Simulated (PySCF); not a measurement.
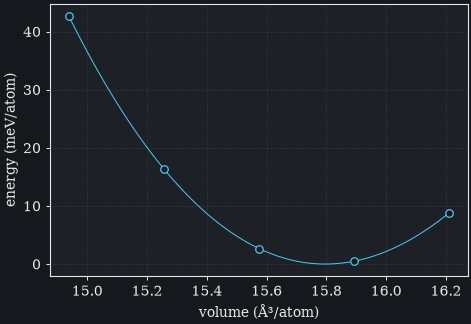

The plot gives the computed energy against volume for Mo, space group Im-3m (No. 229).

The given structure:
```yaml
crystal:
  lattice:
    - [-1.58381, 1.58381, 1.58381]
    - [1.58381, -1.58381, 1.58381]
    - [1.58381, 1.58381, -1.58381]
  atoms:
    - { symbol: Mo, position: [0.00000, 0.00000, 0.00000] }
```

How it was computed, with PySCF 2.14.0: periodic DFT in Gaussian orbitals, no spin polarisation; energies at scaled volumes of the given cell, shape and fractions fixed, counted from the fit's minimum, third-order Birch-Murnaghan fit. Level: PBE.

k mesh 4×4×4; occupations Fermi–Dirac; smearing width 0.05 eV; potentials DZVP MOLOPT SR/GTH PBE; density cutoff 76 Ha; program settings basis Mo DZVP-MOLOPT-SR-GTH-q14.

This calculation gives: equilibrium volume 15.80 Å³/atom and bulk modulus 270 GPa.

Now the level changes from PBE to PBEsol. What happens?

The equilibrium volume falls from 15.80 to 15.39 Å³/atom (−2.6 %) and the bulk modulus rises from 270 to 299 GPa (+11 %).

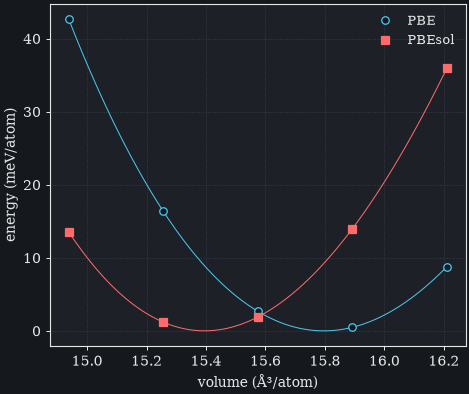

The two results together.

For both, limits of the calculation: coarse k mesh.

V0 and the bulk modulus come from third-order Birch–Murnaghan fits.

Of two timed runs behind this, the shorter took 2 min of wall time and the longer 5.1 min, on 4 threads of Intel Xeon Platinum 8488C (Sapphire Rapids) or Intel Xeon at 2.5 GHz (Skylake/Cascade Lake). The hosts were shared with other jobs.
